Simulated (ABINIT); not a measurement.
## Selenium (P3_121, 3 atoms a cell): a self-consistent loop beyond G0W0, cycle by cycle

Aim: iterate the self-energy on Selenium (P3_121, 3 atoms a cell) and follow the gap from cycle to cycle.

Method: PBE and many-body steps on it, plane waves, in ABINIT 10.8.3.

**The experiments to reproduce.**

- Gap 1.68 eV: quasiparticle gap from dI/dV; STS; 78 K; film (ultrathin trigonal Se film on Te film) (“Selenium / Tellurium Two-Dimensional Structures: from Isovalent Se Dopants in Te to Atomically Thin Se Films”, 2023, arxiv:2307.02723).

- Gap 1.95 ± 0.04 eV: optical gap from Tauc plot, consistent with EQE derivative; UV-vis absorption; film (evaporated film annealed at 200 C for 2 min) (“Ultrathin high band gap solar cells with improved efficiencies from the world’s oldest photovoltaic material”, 2017, pmc:5613033).

Most raw output is cut from this account.

## 1. Starting point

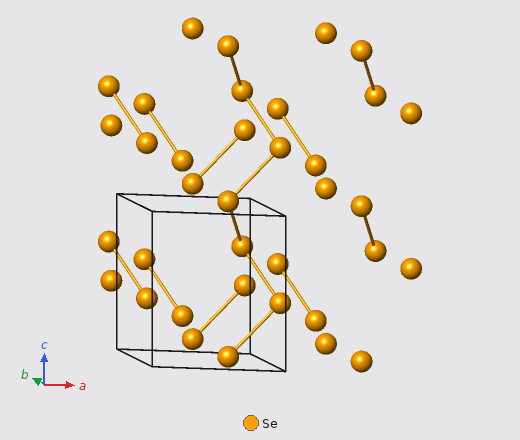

Start, viewed slightly off an axis; selenium orange. 2×2×2 cells are drawn. Bonds to atoms that aren't drawn are left out. Some periodic images of atoms are drawn too.

The cell and positions come from the Crystallography Open Database and are kept as given unless a step says otherwise.

## 2. Empty states on the mesh, 3×3×2 mesh, 147 bands

This step: ABINIT 10.8.3; DFT, PBE, plane waves, norm-conserving pseudopotentials.

The sums over transitions need many empty states on a uniform mesh; this step solves for them.

The input, run.abi:

```
acell 3*1.0 Angstrom
rprim 
  4.366199999998 0.000000000000 0.000000000000
  -2.183099999999 3.781240118002 0.000000000000
  0.000000000000 0.000000000000 4.953600000000
ntypat 1
znucl 34
natom 3
typat 1 1 1
xred 
  0.225400000000 0.000000000000 0.333333333333
  0.000000000000 0.225400000000 0.666666666667
  0.774600000000 0.774600000000 0.000000000000
pp_dirpath "pseudos"
pseudos "Se.upf"
ecut 48
ngkpt 3 3 2
nshiftk 1
shiftk 0 0 0
kptopt 1
chksymbreak 0
iscf -2
irdden 1
istwfk *1
nband 147
nbdbuf 12
tolwfr 1e-09
nstep 60
prtvol 0
indata_prefix "in"
outdata_prefix "out"
tmpdata_prefix "tmp"
```

Started as:

```bash
OMP_NUM_THREADS=1 mpirun -n 6 abinit run.abi > log
```

Run time: 42 s. Hardware: 6 MPI ranks of AMD EPYC 7B13 (Zen 3), shared host; peak memory 0.69 GiB; 4.2 min of CPU time.

This step gave:

```
gap                                                           : 1.261 eV
k of the valence top                                          : 0.3333, 0.3333, 0.5
k of the conduction bottom                                    : 0.3333, 0.3333, 0.5
least direct gap                                              : 1.261 eV
k points computed                                             : 6
lowest point of the top converged band, above the valence top : 58.9752 eV
```

On this mesh the gap is 1.261 eV.

The density comes from a self-consistent run that is not shown.

## 3. Screening, 3×3×2 mesh, 135 bands, screening to 130.6 eV

The RPA dielectric matrix is built and inverted for each q.

This step: RPA screening on PBE, plane waves, norm-conserving pseudopotentials.

Edit run.abi of step 2 so:

```diff
@@ -21,10 +21,11 @@
 chksymbreak 0
-iscf -2
-irdden 1
 istwfk *1
-nband 147
-nbdbuf 12
-tolwfr 1e-09
-nstep 60
-prtvol 0
+occopt 1
+irdwfk 1
+optdriver 3
+nband 135
+ecuteps 4.8
+inclvkb 2
+awtr 1
+symchi 1
 indata_prefix "in"
```

Started as:

```bash
OMP_NUM_THREADS=1 mpirun -n 8 abinit run.abi > log
```

Wall time 55 s (8 MPI ranks); peak memory 2.8 GiB; 7.3 min of CPU time.

Numbers from this step:

```
ε∞ with local fields, on this mesh, along the program's q direction : 15.72
the same without local fields                                       : 17.87
plasma frequency                                                    : 34.84 eV
plane waves in the screening matrix                                 : 279
```

Local fields lower ε∞ by 12 %. On a Γ-centred mesh this coarse the value itself is usually too large, while a short band sum pulls it down.

## 4. G0W0

The self-energy is evaluated for the states that the input lists, and the levels follow from it, in one-shot runs by the linearised quasiparticle equation.

This step: G0W0 on PBE, plane waves, norm-conserving pseudopotentials.

Edit run.abi of step 3 so:

```diff
@@ -24,8 +24,17 @@
 irdwfk 1
-optdriver 3
+optdriver 4
 nband 135
+gwcalctyp 0
+ecutsigx 48
+symsigma 1
+nkptgw 2
+kptgw 
+  0.3333333333 0.3333333333 0.5000000000
+  0.0000000000 0.0000000000 0.0000000000
+bdgw 
+  35 39
+  34 38
 ecuteps 4.8
-inclvkb 2
-awtr 1
-symchi 1
+irdscr 1
+ppmodel 1
 indata_prefix "in"
```

It took 8.8 s on 8 MPI ranks; peak memory 1.8 GiB.

Numbers from this step:

```
G0W0 gap on the points computed              : 1.914 eV
starting gap on the mesh                     : 1.261 eV
k of the valence top                         : 0.3333, 0.3333, 0.5
k of the conduction bottom                   : 0.3333, 0.3333, 0.5
Z at the valence top                         : 0.782
Z at the conduction bottom                   : 0.787
least direct G0W0 gap on the computed points : 1.914 eV
```

The gap on the mesh goes from 1.26 eV to 1.91 eV, a correction of +0.65 eV.

## 5. evGW0, cycle 1

This step: evGW0 on PBE, plane waves, norm-conserving pseudopotentials.

Edit run.abi of step 4 so:

```diff
@@ -26,12 +26,20 @@
 nband 135
-gwcalctyp 0
+gwcalctyp 10
 ecutsigx 48
 symsigma 1
-nkptgw 2
+nkptgw 6
 kptgw 
+  0.0000000000 0.0000000000 0.0000000000
+  0.3333333333 0.0000000000 0.0000000000
+  0.3333333333 0.3333333333 0.0000000000
+  0.0000000000 0.0000000000 0.5000000000
+  0.3333333333 0.0000000000 0.5000000000
   0.3333333333 0.3333333333 0.5000000000
-  0.0000000000 0.0000000000 0.0000000000
 bdgw 
-  35 39
-  34 38
+  31 40
+  31 40
+  31 40
+  31 40
+  31 40
+  31 40
 ecuteps 4.8
```

It took 49 s on 8 MPI ranks; peak memory 2.9 GiB; 6.5 min of CPU time.

Numbers from this step:

```yaml
quasiparticle_gap_on_the_mesh: 2.064 eV
gap_of_the_density_functional_on_the_mesh: 1.261 eV
k_of_the_valence_top: 0.3333, 0.3333, 0.5
k_of_the_conduction_bottom: 0, 0, 0.5
z_at_the_valence_top: 0.782
z_at_the_conduction_bottom: 0.794
least_direct_quasiparticle_gap_on_the_computed_points: 2.092 eV
```

Against G0W0 in ABINIT (3×3×2 mesh, 135 bands, screening to 130.6 eV, Godby-Needs plasmon pole), the gap moves by +0.150 eV. This first cycle still uses the starting levels; it takes the full correction, at all points of the mesh, and its linearised value is 1.914 eV.

## 6. evGW0, cycle 2

The corrected levels of the last cycle go back in.

Edit run.abi of step 5 so:

```diff
@@ -47,2 +47,3 @@
 ppmodel 1
+irdqps 1
 indata_prefix "in"
```

Elapsed: 49 s, on 8 MPI ranks; peak memory 2.9 GiB; 6.5 min of CPU time.

This step gave:

| Property | Result |
| --- | --- |
| quasiparticle gap on the mesh | 1.990 eV |
| gap of the density functional on the mesh | 1.261 eV |
| k of the valence top | 0.3333, 0.3333, 0.5 |
| k of the conduction bottom | 0.3333, 0.3333, 0.5 |
| least direct quasiparticle gap on the computed points | 1.990 eV |

Against the cycle before, the gap moves by −0.074 eV.

## 7. evGW0, cycle 3

run.abi is that of step 6.

Run time: 49 s. Hardware: 8 MPI ranks; peak memory 2.9 GiB; 6.4 min of CPU time.

This step gave:

- quasiparticle gap on the mesh: 2.002 eV
- gap of the density functional on the mesh: 1.261 eV
- k of the valence top: 0.3333, 0.3333, 0.5
- k of the conduction bottom: 0.3333, 0.3333, 0.5
- least direct quasiparticle gap on the computed points: 2.002 eV

Against the cycle before, the gap moves by +0.012 eV.

## 8. evGW0, cycle 4

run.abi is that of step 7.

It took 48 s on 8 MPI ranks; peak memory 2.9 GiB.

Numbers from this step:

```
quasiparticle gap on the mesh                         : 2 eV
gap of the density functional on the mesh             : 1.261 eV
k of the valence top                                  : 0.3333, 0.3333, 0.5
k of the conduction bottom                            : 0.3333, 0.3333, 0.5
least direct quasiparticle gap on the computed points : 2 eV
```

Against the cycle before, the gap moves by −0.002 eV.

## 9. Screening, 3×3×2 mesh, 135 bands, screening to 130.6 eV

This step: RPA screening on PBE, plane waves, norm-conserving pseudopotentials.

The input, run.abi:

```
acell 3*1.0 Angstrom
rprim 
  4.366199999998 0.000000000000 0.000000000000
  -2.183099999999 3.781240118002 0.000000000000
  0.000000000000 0.000000000000 4.953600000000
ntypat 1
znucl 34
natom 3
typat 1 1 1
xred 
  0.225400000000 0.000000000000 0.333333333333
  0.000000000000 0.225400000000 0.666666666667
  0.774600000000 0.774600000000 0.000000000000
pp_dirpath "pseudos"
pseudos "Se.upf"
ecut 48
ngkpt 3 3 2
nshiftk 1
shiftk 0 0 0
kptopt 1
chksymbreak 0
istwfk *1
occopt 1
irdwfk 1
optdriver 3
nband 135
ecuteps 4.8
inclvkb 2
awtr 1
symchi 1
gwcalctyp 10
mbpt_sciss 0.833 eV
nqptdm 1
qptdm 
  0 0 0
indata_prefix "in"
outdata_prefix "out"
tmpdata_prefix "tmp"
```

The job ended after 14 s (8 MPI ranks; peak memory 2.6 GiB).

This step gave:

```yaml
eps_infinity_with_local_fields_on_this_mesh_along_the_program_s_q_direction: 12.03
the_same_without_local_fields: 13.58
plasma_frequency: 34.84 eV
plane_waves_in_the_screening_matrix: 279
```

This screening uses the functional's bands under a rigid shift, the mean opening of the cycle before.

## 10. Screening, 3×3×2 mesh, 135 bands, screening to 130.6 eV

This step: RPA screening on PBE from quasiparticle energies, plane waves, norm-conserving pseudopotentials.

Edit run.abi of step 9 so:

```diff
@@ -30,7 +30,11 @@
 symchi 1
+irdqps 1
 gwcalctyp 10
-mbpt_sciss 0.833 eV
-nqptdm 1
+nqptdm 5
 qptdm 
-  0 0 0
+  0.3333333333 0.0000000000 0.0000000000
+  0.3333333333 0.3333333333 0.0000000000
+  0.0000000000 0.0000000000 0.5000000000
+  0.3333333333 0.0000000000 0.5000000000
+  0.3333333333 0.3333333333 0.5000000000
 indata_prefix "in"
```

The input, mrgscr.stdin:

```
2
merged
q0_SCR
out_SCR
1
```

Started as:

```bash
OMP_NUM_THREADS=1 mpirun -n 8 abinit run.abi > log; mrgscr < mrgscr.stdin
```

Wall time 43 s (8 MPI ranks); peak memory 2.5 GiB.

Numbers from this step:

| Property | Result |
| --- | --- |
| plasma frequency | 34.84 eV |
| plane waves in the screening matrix | 279 |

This screening reads the quasiparticle levels of the cycle before.

## 11. evGW, cycle 1

This step: evGW on PBE, plane waves, norm-conserving pseudopotentials.

Edit run.abi of step 10 so:

```diff
@@ -24,12 +24,10 @@
 irdwfk 1
-optdriver 3
+optdriver 4
 nband 135
-ecuteps 4.8
-inclvkb 2
-awtr 1
-symchi 1
-irdqps 1
 gwcalctyp 10
-nqptdm 5
-qptdm 
+ecutsigx 48
+symsigma 1
+nkptgw 6
+kptgw 
+  0.0000000000 0.0000000000 0.0000000000
   0.3333333333 0.0000000000 0.0000000000
@@ -39,2 +37,13 @@
   0.3333333333 0.3333333333 0.5000000000
+bdgw 
+  31 40
+  31 40
+  31 40
+  31 40
+  31 40
+  31 40
+ecuteps 4.8
+irdscr 1
+ppmodel 1
+irdqps 1
 indata_prefix "in"
```

Started as:

```bash
OMP_NUM_THREADS=1 mpirun -n 8 abinit run.abi > log
```

It took 49 s on 8 MPI ranks; peak memory 2.9 GiB; 6.5 min of CPU time.

Numbers from this step:

| Item | Value |
| --- | --- |
| quasiparticle gap on the mesh | 2.147 eV |
| gap of the density functional on the mesh | 1.261 eV |
| k of the valence top | 0.3333, 0.3333, 0.5 |
| k of the conduction bottom | 0.3333, 0.3333, 0.5 |
| least direct quasiparticle gap on the computed points | 2.147 eV |

Against G0W0 in ABINIT (3×3×2 mesh, 135 bands, screening to 130.6 eV, Godby-Needs plasmon pole), the gap moves by +0.233 eV.

## 12. Screening, 3×3×2 mesh, 135 bands, screening to 130.6 eV

This step: RPA screening on PBE, plane waves, norm-conserving pseudopotentials.

The input, run.abi:

```
acell 3*1.0 Angstrom
rprim 
  4.366199999998 0.000000000000 0.000000000000
  -2.183099999999 3.781240118002 0.000000000000
  0.000000000000 0.000000000000 4.953600000000
ntypat 1
znucl 34
natom 3
typat 1 1 1
xred 
  0.225400000000 0.000000000000 0.333333333333
  0.000000000000 0.225400000000 0.666666666667
  0.774600000000 0.774600000000 0.000000000000
pp_dirpath "pseudos"
pseudos "Se.upf"
ecut 48
ngkpt 3 3 2
nshiftk 1
shiftk 0 0 0
kptopt 1
chksymbreak 0
istwfk *1
occopt 1
irdwfk 1
optdriver 3
nband 135
ecuteps 4.8
inclvkb 2
awtr 1
symchi 1
gwcalctyp 10
mbpt_sciss 0.999 eV
nqptdm 1
qptdm 
  0 0 0
indata_prefix "in"
outdata_prefix "out"
tmpdata_prefix "tmp"
```

The job ended after 15 s (8 MPI ranks; peak memory 2.7 GiB).

This step gave:

| Property | Result |
| --- | --- |
| ε∞ with local fields, on this mesh, along the program's q direction | 11.54 |
| the same without local fields | 13.01 |
| plasma frequency | 34.84 eV |
| plane waves in the screening matrix | 279 |

This screening uses the functional's bands under a rigid shift, the mean opening of the cycle before.

## 13. Screening, 3×3×2 mesh, 135 bands, screening to 130.6 eV

This step: RPA screening on PBE from quasiparticle energies, plane waves, norm-conserving pseudopotentials.

Edit run.abi of step 12 so:

```diff
@@ -30,7 +30,11 @@
 symchi 1
+irdqps 1
 gwcalctyp 10
-mbpt_sciss 0.999 eV
-nqptdm 1
+nqptdm 5
 qptdm 
-  0 0 0
+  0.3333333333 0.0000000000 0.0000000000
+  0.3333333333 0.3333333333 0.0000000000
+  0.0000000000 0.0000000000 0.5000000000
+  0.3333333333 0.0000000000 0.5000000000
+  0.3333333333 0.3333333333 0.5000000000
 indata_prefix "in"
```

mrgscr.stdin is that of step 10.

Started as:

```bash
OMP_NUM_THREADS=1 mpirun -n 8 abinit run.abi > log; mrgscr < mrgscr.stdin
```

It took 41 s on 8 MPI ranks; peak memory 2.5 GiB.

This step gave:

- plasma frequency: 34.84 eV
- plane waves in the screening matrix: 279

This screening reads the quasiparticle levels of the cycle before.

## 14. evGW, cycle 2

This step: evGW on PBE, plane waves, norm-conserving pseudopotentials.

Edit run.abi of step 13 so:

```diff
@@ -24,12 +24,10 @@
 irdwfk 1
-optdriver 3
+optdriver 4
 nband 135
-ecuteps 4.8
-inclvkb 2
-awtr 1
-symchi 1
-irdqps 1
 gwcalctyp 10
-nqptdm 5
-qptdm 
+ecutsigx 48
+symsigma 1
+nkptgw 6
+kptgw 
+  0.0000000000 0.0000000000 0.0000000000
   0.3333333333 0.0000000000 0.0000000000
@@ -39,2 +37,13 @@
   0.3333333333 0.3333333333 0.5000000000
+bdgw 
+  31 40
+  31 40
+  31 40
+  31 40
+  31 40
+  31 40
+ecuteps 4.8
+irdscr 1
+ppmodel 1
+irdqps 1
 indata_prefix "in"
```

Started as:

```bash
OMP_NUM_THREADS=1 mpirun -n 8 abinit run.abi > log
```

It took 49 s on 8 MPI ranks; peak memory 2.9 GiB.

This step gave:

| Property | Result |
| --- | --- |
| quasiparticle gap on the mesh | 2.157 eV |
| gap of the density functional on the mesh | 1.261 eV |
| k of the valence top | 0.3333, 0.3333, 0.5 |
| k of the conduction bottom | 0.3333, 0.3333, 0.5 |
| least direct quasiparticle gap on the computed points | 2.157 eV |

Against the cycle before, the gap moves by +0.010 eV.

(Continued in part 2 of 2.)

[Paths, hosts, dates, memory and timing lines, banners, echoed tables and standing remarks are left out of the program output.]

[Logs are printed without paths, hosts, clocks, repeated set-up lines and the standing remarks that a program may print on its own settings, such as how far it seeks lower states.]

[Runs of the session that timed out or met a known fault of the program may be left out.]

[Hosts, paths, dates, database ids (printed as entryN), source tags and the programs' standing remarks are cut or masked in the printed files.]

[G0W0 gaps are taken among the corrected bands and points alone; a level outside them can change the order at an edge.]

[Where the unnamed code stands beside ABINIT at settings called matched, ABINIT's density can come from a denser mesh and the files from another edition; pairs whose starting gaps differed by over 0.03 eV were left out, so agreement reads better than it is.]
